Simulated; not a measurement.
# Decaying states in the gap of Ga2HgTe4

Wanted: the complex bands of Ga2HgTe4 across its gap.

Method: PBE DFT, plane waves, PAW files, in the first sound run; inputs show where later runs differ.

### 1. Starting point

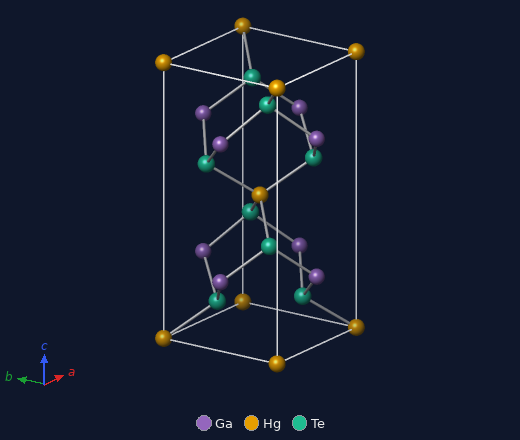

The starting structure, seen from a free direction (gallium purple, mercury orange, tellurium teal). This picture shows the conventional cell, with its axes. Bonds to atoms that aren't drawn are left out. Some periodic images of atoms are drawn too.

### 2. The bulk crystal and its band edges

The energy window and the wavevectors of the next steps follow from the band edges, so these are searched first, off the mesh as well.

File input.yaml:

```yaml
crystal:
  lattice:
    - [-2.99794306, 2.99794306, 6.30953077]
    - [2.99794306, -2.99794306, 6.30953077]
    - [2.99794306, 2.99794306, -6.30953077]
  atoms:
    - { symbol: Ga, position: [0.75, 0.25, 0.5] }
    - { symbol: Ga, position: [0.25, 0.75, 0.5] }
    - { symbol: Hg, position: [0.0, 0.0, 0.0] }
    - { symbol: Te, position: [0.84563645, 0.40242052, 0.0] }
    - { symbol: Te, position: [0.40242052, 0.84563645, 0.0] }
    - { symbol: Te, position: [0.15436355, 0.15436355, 0.55678407] }
    - { symbol: Te, position: [0.59757948, 0.59757948, 0.44321593] }
kpoints:
  mp_grid: { grid: [5, 5, 5] }
  band_path: { path: [VBM, CBM], npoints: 30 }
scf:
  occupations: { method: fixed }
hamiltonian:
  xc: pbe
output:
  eigenvalues: true
```

Launch:

```sh
dft run input.yaml --threads 2 --pin off --max-ram 4096MiB --backend cpu --events-out ev --progress --plain --runs-dir out
```

Numbers of over 12 decimals in the logs are rounded to 6 here.

What it wrote:

```text
Engine: dft, aarch64-unknown-linux-gnu
Pseudopotentials: kind: paw
Pseudopotential: Ga, paw, valence charge 13, recommended cutoff 420 eV (normal), Ga.paw
Pseudopotential: Hg, paw, valence charge 20, recommended cutoff 420 eV (normal), Hg.paw
Pseudopotential: Te, paw, valence charge 16, recommended cutoff 420 eV (normal), Te.paw
Functional definition: PBE
  parameter kappa = 0.804
  parameter beta = 0.066725
  exchange = pbe_x(kappa = kappa, mu = beta*pi^2/3)
  correlation = pbe_c(beta = beta)
Crystal: 7 atoms, lattice volume = 226.832 Å³
Basis set: ecut = 420 eV, 4429 PW (Γ)
Bands: 66, of which v1, the nominal top of the filled ones, is band 55 counted from 1 (54 counted from 0)
Symmetry: 8 space group operations
Space group: I-42m (ITA 121), of the structure as read, at distance tolerance 6.1e-5 Å
k-points: 18 of 125 (time reversal used)
Non-local potential: Ga, projectors of the file, l = 0: 2, l = 1: 2, l = 2: 3, l = 3: 1
Non-local potential: Hg, projectors of the file, l = 0: 3, l = 1: 2, l = 2: 2, l = 3: 1
Non-local potential: Te, projectors of the file, l = 0: 2, l = 1: 2, l = 2: 2, l = 3: 2
PAW form: soft (Blöchl's): semilocal exchange-correlation on the pseudo side does not see the compensation charge
PAW one-centre angular grid: Ga, 590 points (default); XC on 64 Gauss nodes
PAW one-centre angular grid: Hg, 590 points (default); XC on 64 Gauss nodes
PAW one-centre angular grid: Te, 590 points (default); XC on 64 Gauss nodes
Initial density: superposition of atomic densities (neutral atoms: chi_scale 0, normalization atom), corrected by the library's trained network
Initial wavefunctions: pseudopotential atomic-orbital guess
Functional: x = pbe(κ = 0.804, μ = 0.219515), c = pbe(β = 0.066725)
SCF iter   1: F=—  HF=-49301.327111 eV  |F-HF|=—  |Δ(HF+E_count)|=         —  Δρ=8.60e-4  dr2=2.10e-3  ethr=1.77e-3  ⟨swp⟩=5.0  Hψ=3685  notcnv=0  defer=153
preconditioner: auto → Resta (q_TF=auto, 2.418 Å⁻¹)  ε∞=3.5  [insulator: Δε(μ)=0.434 eV  Ē_g=12.227 eV  n_scr=60 (ndim 8)  ℏωp=19.4 eV  f_vac=0.097  ε∞_Penn≈3.5]
SCF iter   2: F=—  HF=-49301.327907 eV  |F-HF|=—  |Δ(HF+E_count)|=   7.95e-4  Δρ=4.93e-4  dr2=6.36e-4  ethr=1.91e-6  ⟨swp⟩=3.2  Hψ=2553  notcnv=0  defer=162
SCF iter   3: F=—  HF=-49301.328218 eV  |F-HF|=—  |Δ(HF+E_count)|=   3.11e-4  Δρ=1.38e-4  dr2=5.80e-5  ethr=5.78e-7  ⟨swp⟩=2.0  Hψ=1512  notcnv=0  defer=162
SCF iter   4: F=—  HF=-49301.328214 eV  |F-HF|=—  |Δ(HF+E_count)|=   4.30e-6  Δρ=5.99e-5  dr2=1.13e-5  ethr=5.27e-8  ⟨swp⟩=2.3  Hψ=1589  notcnv=0  defer=122
SCF iter   5: F=—  HF=-49301.328220 eV  |F-HF|=—  |Δ(HF+E_count)|=   6.46e-6  Δρ=2.03e-5  dr2=1.49e-6  ethr=1.03e-8  ⟨swp⟩=2.0  Hψ=1656  notcnv=0  defer=123
SCF iter   6: F=—  HF=-49301.328221 eV  |F-HF|=—  |Δ(HF+E_count)|=   1.03e-6  Δρ=1.15e-5  dr2=2.48e-7  ethr=1.36e-9  ⟨swp⟩=2.0  Hψ=2070  notcnv=0  defer=128
SCF iter   7: F=-49301.328221 eV  HF=-49301.328221 eV  |F-HF|=3.15e-8  |Δ(HF+E_count)|=   8.02e-8  Δρ=4.06e-6  dr2=3.87e-8  ethr=9.09e-11  ⟨swp⟩=11.1  Hψ=4854  notcnv=0
SCF 1 converged in 7 iterations: F = -49301.328221 eV  dr2 = 3.87e-8
  greatest PAW one-centre occupation: 1.000 electrons in one spin orbital (limit 2), on the Hg atom at site 2 (counted from 0), in its partial waves of l = 0
NSCF: frozen V_eff on 30 k-points
NSCF: frozen V_eff on 30 k-points
[...]
SCF converged after 7 iterations
Free energy (F): -49301.328221 eV
Harris-Foulkes:  -49301.328221 eV  (|F-HF|=3.15e-8)
Internal energy: -49301.328221 eV  (E = F + TS)
E sigma→0 (E₀):  -49301.328221 eV
Fermi energy:    7.494137 eV
--- Per-component energies (eV) ---
  E_band       = -1770.737205
  E_kinetic    = 1554.755781
  E_local      = -13423.451438  (includes V_loc(G=0)·N_el)
  E_nonlocal   = -318.539419
  E_hartree    = 6996.942499
  E_xc         = -853.899643
  E_vxc        = -792.231093  (∫ρ·V_xc dr)
  E_paw        = -32572.416125  (= ΣΔE_a)
  E_vpaw       = -2785.163210  (= ΣTr[D̂ρ^β])
  E_aug_tail   = -0.000072  (compensation charges beyond the density's cutoff)
  E_ewald      = -10684.719803
  E_smearing   = -0.000000  (= −TS)
  E_closure    = -0.000000  (closes the sum)
  Σ components = -49301.328221   (vs F -49301.328221, Δ=0.00e0)
--- Band table (eV; the first three rows and the last of 18) ---
  k-point 0: bands = [... 51 lower, 5.1166, 7.1937, 7.4941, 7.4941, 7.9238, 8.9691, 9.3535, 10.1316, ... 7 higher]
  k-point 1: bands = [... 51 lower, 5.7640, 5.9362, 6.6022, 7.4361, 8.7462, 9.5331, 9.7525, 10.7242, ... 7 higher]
  k-point 2: bands = [... 51 lower, 5.9158, 6.4762, 6.7680, 7.1631, 8.5757, 9.1485, 9.1940, 11.3803, ... 7 higher]
  k-point 17: bands = [... 51 lower, 5.4266, 5.7620, 6.6447, 6.6686, 8.7228, 9.2398, 9.3023, 9.8891, ... 7 higher]
```

It took 2.3 min on 2 threads of Arm Neoverse N1, shared host; peak memory 0.62 GiB; 4.5 min of CPU time.

Reading the cycles: dr2 is the Hartree energy of the density residual (eV), the measure of convergence; HF is the Harris–Foulkes estimate of the energy, which meets the free energy F at convergence.

Numbers from this step:

```yaml
free_energy: -49301.3282 eV
fermi_energy: 7.494 eV
gap_on_the_k_mesh: 0.4296 eV
gap_on_path: 0.4296 eV, by band count; negative where bands overlap
direct_gap_on_path: 0.4296 eV
edge_places_on_path: 0, 0 1/A along the path
```

Levels at VBM (eV): -6.78, -6.77, -6.75, -6.74, -6.65, -6.65, -5.87, -3.98, -3.56, -2.74, -2.74, -2.64, -2.38, -2.38, -0.30, 0.00, 0.00, 0.43, 1.48, 1.86, 2.64, 3.97, 3.97, 4.14, 4.14, 4.44, 5.25, 5.70.

The searched edges give 0.430 eV, as on the mesh.

### 3. Decaying states in the gap

This step: PBE DFT, plane waves, PAW files; complex bands by layer matching along the plane's normal.

The same crystal is laid in a cell whose first two vectors span the (001) plane (indices of the standard conventional cell, whose axes can be ordered otherwise than in the bulk input). At fixed energy and wavevector in the plane the solver finds all kz, real and complex. A few wavevectors are listed, (0, 0) and (0.5, 0) in units of the plane's reciprocal vectors; the slowest state needn't be among them.

File input.yaml:

```yaml
crystal:
  lattice:
    - [5.99588612, 0.0, 0.0]
    - [0.0, 5.99588612, 0.0]
    - [2.99794306, 2.99794306, 6.30953077]
  atoms:
    - { symbol: Ga, position: [0.75, 0.25, 0.5] }
    - { symbol: Ga, position: [0.25, 0.75, 0.5] }
    - { symbol: Hg, position: [0.0, 0.0, 0.0] }
    - { symbol: Te, position: [0.15436355, 0.59757948, 0.24805697] }
    - { symbol: Te, position: [0.59757948, 0.15436355, 0.24805697] }
    - { symbol: Te, position: [0.40242052, 0.40242052, 0.75194303] }
    - { symbol: Te, position: [0.84563645, 0.84563645, 0.75194303] }
kpoints:
  mp_grid: { grid: [4, 4, 4] }
scf:
  occupations: { method: fixed }
hamiltonian:
  xc: pbe
output:
  eigenvalues: true
  transmission:
    leads: [[0, 0]]
    kpoints: [[0.0, 0.0], [0.5, 0.0]]
    e_range: [-1.0, 1.43]
    de: 0.05
```

What it wrote:

```text
[...]
Crystal: 7 atoms, lattice volume = 226.832 Å³
Basis set: ecut = 420 eV, 4429 PW (Γ)
Bands: 66, of which v1, the nominal top of the filled ones, is band 55 counted from 1 (54 counted from 0)
Symmetry: 8 space group operations
[...]
k-points: 13 of 64 (time reversal used)
[...]
SCF iter   1: F=—  HF=-49301.321416 eV  |F-HF|=—  |Δ(HF+E_count)|=         —  Δρ=8.40e-4  dr2=1.94e-3  ethr=1.77e-3  ⟨swp⟩=5.1  Hψ=2686  notcnv=0  defer=109
[...]
SCF iter   7: F=-49301.322745 eV  HF=-49301.322744 eV  |F-HF|=4.80e-8  |Δ(HF+E_count)|=   2.51e-7  Δρ=3.73e-6  dr2=3.56e-8  ethr=9.09e-11  ⟨swp⟩=11.2  Hψ=3460  notcnv=0
SCF 1 converged in 7 iterations: F = -49301.322745 eV  dr2 = 3.56e-8
[...]
transmission: 8 of 16 steps passed
transmission: 16 of 16 steps passed
SCF converged after 7 iterations
Free energy (F): -49301.322745 eV
[...]
Internal energy: -49301.322745 eV  (E = F + TS)
E sigma→0 (E₀):  -49301.322745 eV
Fermi energy:    7.494496 eV
[...]
--- Band table (eV; the first three rows and the last of 13) ---
  k-point 0: bands = [... 51 lower, 5.1172, 7.1945, 7.4945, 7.4945, 7.9243, 8.9692, 9.3541, 10.1324, ... 7 higher]
  k-point 1: bands = [... 51 lower, 5.2544, 6.0504, 7.1371, 7.1371, 8.6436, 9.0621, 9.2167, 9.4757, ... 7 higher]
  k-point 2: bands = [... 51 lower, 5.4261, 5.7448, 6.7678, 6.7678, 8.5682, 8.7248, 9.0546, 9.5436, ... 7 higher]
  k-point 12: bands = [... 51 lower, 5.7797, 5.9074, 7.2020, 7.2020, 8.7639, 8.7639, 9.1434, 11.5274, ... 7 higher]
--- Transmission ---
  basis      : 317 plane waves across, 8 finite elements along
  points     : 2, as listed
  energies   : 49 from -1.000000 to 1.400000 eV about the Fermi level, 0.050000 eV apart; the leads are filled to 0.214904 eV, and channels, transmission and decay are at 0.200000 eV
  crystal 0  : Hg1Te4Ga2, at the sites [0, 0], period 6.3095 Å: whole cells are its period
    offset         : up to 0.0000 Å between an atom of the period and one for which it stands
    channels       : 0.000000e0 a spin
    conductance    : none, the energies end too early or step too widely for 300 K: set another output.transmission.e_range or a lower de, or, where they end at an eighth of basis.ecutwfc, a higher one
    slowest decay  : 0.0583 /Å at (0.0000, 0.0000)
```

Run time: 2.9 min. Hardware: 2 threads; peak memory 1 GiB; 4.7 min of CPU time.

This step gave:

* free energy: -49301.3227 eV
* gap on the k-mesh: 0.4298 eV
* level to which the leads are filled: 0.2149 eV from the Fermi level
* decay constant at the filling level, zone centre: 0.05828 Å⁻¹
* decay constant at the filling level, slowest listed point: 0.0583 Å⁻¹

K parallel (0, 0); values up to 1.5 1/Å, a degenerate pair printed once or twice; energies at which all values exceed this have no row. Table of Im kz of the slowest decaying states by energy, zero at the highest filled level on the SCF mesh:

```
energy (eV)  decay 1 (Å⁻¹)  decay 2 (Å⁻¹)  decay 3 (Å⁻¹)  decay 4 (Å⁻¹)
    -1.0000          0.170          0.241          0.341          0.348
    -0.7500         0.0540          0.258          0.330          0.354
    -0.5000          0.268          0.315          0.354          0.815
    -0.2500         0.0308          0.272          0.297          0.351
     0.0000        0.00252        0.00253         0.0607          0.270
     0.2500         0.0544          0.173          0.246          0.263
     0.5000          0.210          0.230          0.249          0.318
     0.7500          0.161          0.227          0.266          0.300
     1.0000         0.0784          0.188          0.278          0.289
     1.2500         0.0486          0.251          0.305          0.348
```

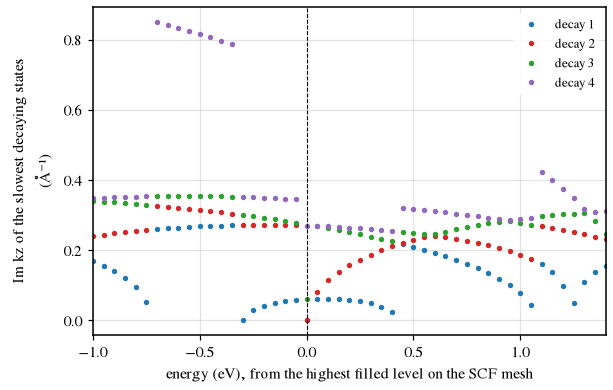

Im kz of the slowest decaying states against energy.

K parallel (0, 0). Re kz of states that move upwards against energy, zero at the highest filled level on the SCF mesh:

```
energy (eV)  channel 1 (Å⁻¹)  channel 2 (Å⁻¹)  channel 3 (Å⁻¹)
     -1.000           -0.166                -                -
     -0.800           -0.130                -                -
     -0.600           -0.365           -0.365          -0.0918
     -0.400           -0.268           -0.268          -0.0477
     -0.200           -0.176           -0.176                -
      0.000                -                -                -
      0.200                -                -                -
      0.400                -                -                -
      0.600           0.0715                -                -
      0.800            0.123                -                -
      1.000            0.182                -                -
      1.200           -0.393            0.289                -
      1.400           -0.327                -                -
```

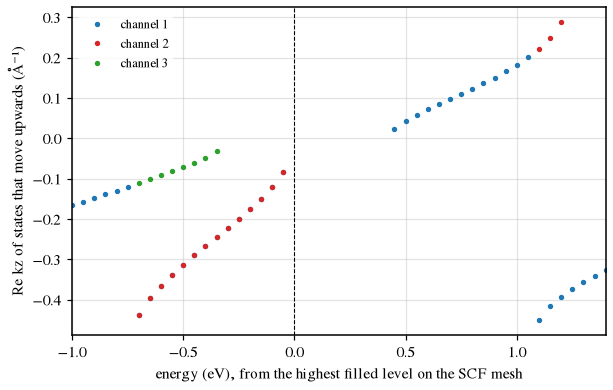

Re kz of states that move upwards against energy.

K parallel (0.5, 0); values up to 1.5 1/Å, a degenerate pair printed once or twice; energies at which all values exceed this have no row. The Im kz of the slowest decaying states by energy, zero at the highest filled level on the SCF mesh:

```
energy (eV)  decay 1 (Å⁻¹)  decay 2 (Å⁻¹)  decay 3 (Å⁻¹)  decay 4 (Å⁻¹)
    -1.0000         0.0322          0.103          0.871           1.29
    -0.7500          0.170          0.190          0.831           1.28
    -0.5000          0.206          0.248          0.791           1.27
    -0.2500          0.225          0.285          0.751           1.26
     0.0000          0.235          0.311          0.712           1.25
     0.2500          0.238          0.328          0.673           1.24
     0.5000          0.235          0.338          0.636           1.22
     0.7500          0.226          0.341          0.599           1.19
     1.0000          0.209          0.339          0.564           1.15
     1.2500          0.184          0.330          0.530           1.11
```

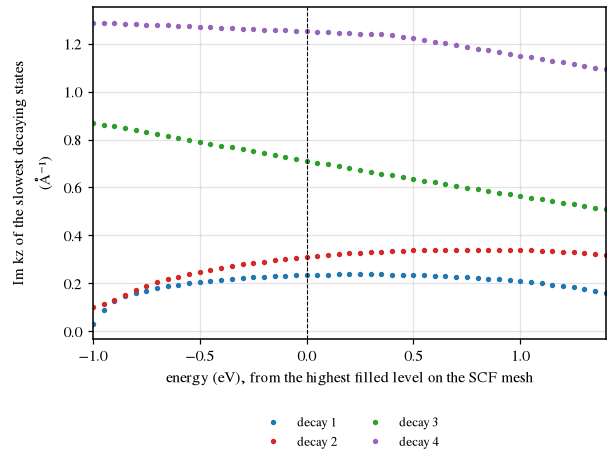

Im kz of the slowest decaying states, plotted against energy.

At the listed wavevectors the last open channel is at -0.05 eV and the next at +0.45 eV on the grid. At +0.20 eV, the grid energy nearest the filling level (the middle of the gap on the SCF mesh), the slowest state at the listed wavevectors decays with κ = 0.0583 Å⁻¹, its amplitude falling by e over 17 Å. Through 1 nm of this crystal that state's transmission falls by exp(−2 × 0.0583 Å⁻¹ × 10 Å) = 0.31.

### 4. Decay over the two-dimensional zone

The listed points could miss the slowest state, so one energy near mid-gap is solved on a mesh of 8×8.

input.yaml: that of step 3 with these lines changed.

```diff
@@ -21,6 +21,2 @@
   eigenvalues: true
-  transmission:
-    leads: [[0, 0]]
-    kpoints: [[0.0, 0.0], [0.5, 0.0]]
-    e_range: [-1.0, 1.43]
-    de: 0.05
+  transmission: { leads: [[0, 0]], kmesh: [8, 8], e_range: [0.21, 0.22], de: 0.05 }
```

What it wrote:

```text
[...]
Crystal: 7 atoms, lattice volume = 226.832 Å³
Basis set: ecut = 420 eV, 4429 PW (Γ)
Bands: 66, of which v1, the nominal top of the filled ones, is band 55 counted from 1 (54 counted from 0)
Symmetry: 8 space group operations
[...]
k-points: 13 of 64 (time reversal used)
[...]
SCF iter   1: F=—  HF=-49301.321416 eV  |F-HF|=—  |Δ(HF+E_count)|=         —  Δρ=8.40e-4  dr2=1.94e-3  ethr=1.77e-3  ⟨swp⟩=5.1  Hψ=2686  notcnv=0  defer=109
[...]
SCF iter   7: F=-49301.322745 eV  HF=-49301.322744 eV  |F-HF|=4.80e-8  |Δ(HF+E_count)|=   2.51e-7  Δρ=3.73e-6  dr2=3.56e-8  ethr=9.09e-11  ⟨swp⟩=11.2  Hψ=3460  notcnv=0
SCF 1 converged in 7 iterations: F = -49301.322745 eV  dr2 = 3.56e-8
[...]
transmission: 32 of 168 steps passed
transmission: 64 of 168 steps passed
[...]
transmission: 168 of 168 steps passed
SCF converged after 7 iterations
Free energy (F): -49301.322745 eV
[...]
Internal energy: -49301.322745 eV  (E = F + TS)
E sigma→0 (E₀):  -49301.322745 eV
Fermi energy:    7.494496 eV
[...]
--- Band table (eV; the first three rows and the last of 13) ---
  k-point 0: bands = [... 51 lower, 5.1172, 7.1945, 7.4945, 7.4945, 7.9243, 8.9692, 9.3541, 10.1324, ... 7 higher]
  k-point 1: bands = [... 51 lower, 5.2544, 6.0504, 7.1371, 7.1371, 8.6436, 9.0621, 9.2167, 9.4757, ... 7 higher]
  k-point 2: bands = [... 51 lower, 5.4261, 5.7448, 6.7678, 6.7678, 8.5682, 8.7248, 9.0546, 9.5436, ... 7 higher]
  k-point 12: bands = [... 51 lower, 5.7797, 5.9074, 7.2020, 7.2020, 8.7639, 8.7639, 9.1434, 11.5274, ... 7 higher]
--- Transmission ---
  basis      : 317 plane waves across, 8 finite elements along
  points     : 21, standing for a mesh of 8 x 8
  energies   : 1 from 0.210000 to 0.210000 eV about the Fermi level; the leads are filled to 0.214904 eV, and channels, transmission and decay are at 0.210000 eV
  crystal 0  : Hg1Te4Ga2, at the sites [0, 0], period 6.3095 Å: whole cells are its period
[...]
channels       : 0.000000e0 a spin
    conductance    : none, crystal 0 has no channel at the energies, or these end too early or step too widely for 300 K: set another output.transmission.e_range or a lower de, or, where they end at an eighth of basis.ecutwfc, a higher one
    slowest decay  : 0.0576 /Å at (0.0000, 0.0000)
```

Run time: 3.1 min. Hardware: 2 threads; peak memory 1.3 GiB.

This step gave:

| Item | Value |
| --- | --- |
| least decay constant on the mesh | 0.0576 Å⁻¹ |

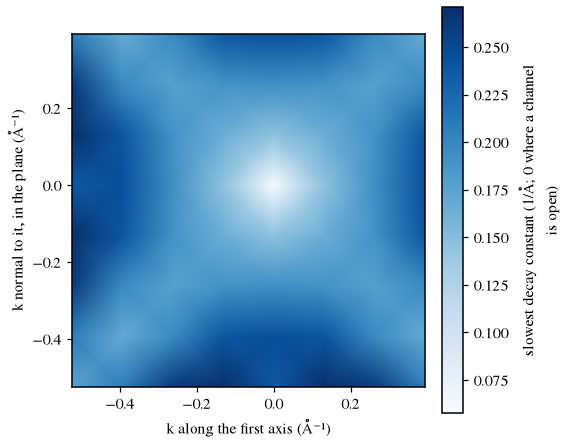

Slowest decay constant (1/Å; 0 where a channel is open) over k1 and k2. At 0.2100 eV from the Fermi level.

The least value on the mesh is 0.0576 Å⁻¹ at +0.21 eV. At that energy the listed points give about 0.0575 Å⁻¹ by interpolation, so the mesh holds no clearly slower state.

### 5. Band edges at another level, cutoff 500 eV

This step: r2SCAN DFT, plane waves, PAW files.

The edges again with r2SCAN, at the same atoms. Against that run the cutoff is 500 eV against 420.

File input.yaml:

```yaml
crystal:
  lattice:
    - [-2.99794306, 2.99794306, 6.30953077]
    - [2.99794306, -2.99794306, 6.30953077]
    - [2.99794306, 2.99794306, -6.30953077]
  atoms:
    - { symbol: Ga, position: [0.75, 0.25, 0.5] }
    - { symbol: Ga, position: [0.25, 0.75, 0.5] }
    - { symbol: Hg, position: [0.0, 0.0, 0.0] }
    - { symbol: Te, position: [0.84563645, 0.40242052, 0.0] }
    - { symbol: Te, position: [0.40242052, 0.84563645, 0.0] }
    - { symbol: Te, position: [0.15436355, 0.15436355, 0.55678407] }
    - { symbol: Te, position: [0.59757948, 0.59757948, 0.44321593] }
kpoints:
  mp_grid: { grid: [5, 5, 5] }
  band_path: { path: [VBM, CBM], npoints: 30 }
scf:
  occupations: { method: fixed }
hamiltonian:
  xc: r2scan
output:
  eigenvalues: true
```

What it wrote:

```text
[...]
Crystal: 7 atoms, lattice volume = 226.832 Å³
Basis set: ecut = 500 eV, 5767 PW (Γ), exchange–correlation on 240×240×240 points (64 copies of the dense FFT grid, shifted against one another)
Bands: 66, of which v1, the nominal top of the filled ones, is band 55 counted from 1 (54 counted from 0)
Symmetry: 8 space group operations
[...]
k-points: 18 of 125 (time reversal used)
[...]
SCF iter   1: F=—  HF=-49390.140121 eV  |F-HF|=—  |Δ(HF+E_count)|=         —  Δρ=5.87e-3  dr2=4.16e-2  dr2_τ=2.21e-2  ethr=1.77e-3  ⟨swp⟩=4.9  Hψ=3744  notcnv=0  defer=159
[...]
SCF iter   7: F=-49390.160165 eV  HF=-49390.160165 eV  |F-HF|=3.55e-9  |Δ(HF+E_count)|=   4.49e-7  Δρ=4.52e-6  dr2=5.23e-8  dr2_τ=2.67e-9  ethr=9.09e-11  ⟨swp⟩=10.9  Hψ=5377  notcnv=0
SCF 1 converged in 7 iterations: F = -49390.160165 eV  dr2 = 5.23e-8
[...]
NSCF: frozen V_eff on 30 k-points
[...]
SCF converged after 7 iterations
Free energy (F): -49390.160165 eV
[...]
Internal energy: -49390.160165 eV  (E = F + TS)
E sigma→0 (E₀):  -49390.160165 eV
Fermi energy:    7.266189 eV
[...]
--- Band table (eV; the first three rows and the last of 18) ---
  k-point 0: bands = [... 51 lower, 4.7870, 6.9518, 7.2662, 7.2662, 8.0335, 9.0101, 9.3993, 10.2000, ... 7 higher]
  k-point 1: bands = [... 51 lower, 5.4874, 5.7004, 6.3506, 7.2086, 8.8006, 9.5666, 9.8149, 10.8134, ... 7 higher]
  k-point 2: bands = [... 51 lower, 5.6257, 6.2104, 6.5478, 6.9485, 8.6122, 9.2140, 9.2277, 11.4581, ... 7 higher]
  k-point 17: bands = [... 51 lower, 5.1335, 5.4767, 6.4011, 6.4282, 8.7267, 9.2423, 9.3428, 9.9569, ... 7 higher]
```

Run time: 3.9 min. Hardware: 2 threads; peak memory 1.3 GiB; 7.7 min of CPU time.

This step gave:

```
free energy        : -49390.1602 eV
Fermi energy       : 7.266 eV
gap on the k-mesh  : 0.7673 eV
gap on path        : 0.7673 eV, by band count; negative where bands overlap
direct gap on path : 0.7673 eV
```

Levels at VBM (eV): -7.05, -7.01, -7.00, -6.97, -6.92, -6.92, -6.04, -4.04, -3.69, -2.82, -2.82, -2.72, -2.48, -2.48, -0.31, 0.00, 0.00, 0.77, 1.74, 2.13, 2.93, 4.28, 4.28, 4.47, 4.47, 4.78, 5.62, 6.16.

The searched edges give 0.767 eV, as on the mesh.

For the gap on the k-mesh, step 2 gave 0.430 eV; this run, with r2SCAN and cutoff 500 eV, gives 0.767 eV. In the generalised Kohn-Sham scheme the meta-GGA's τ-dependent potential widens gaps.

(Continued in part 2 of 2.)

[Logs are printed without paths, hosts, clocks, repeated set-up lines and the standing remarks that a program may print on its own settings, such as how far it seeks lower states.]

[Hosts, paths, dates, database ids (printed as entryN), source tags and the programs' standing remarks are cut or masked in the printed files.]
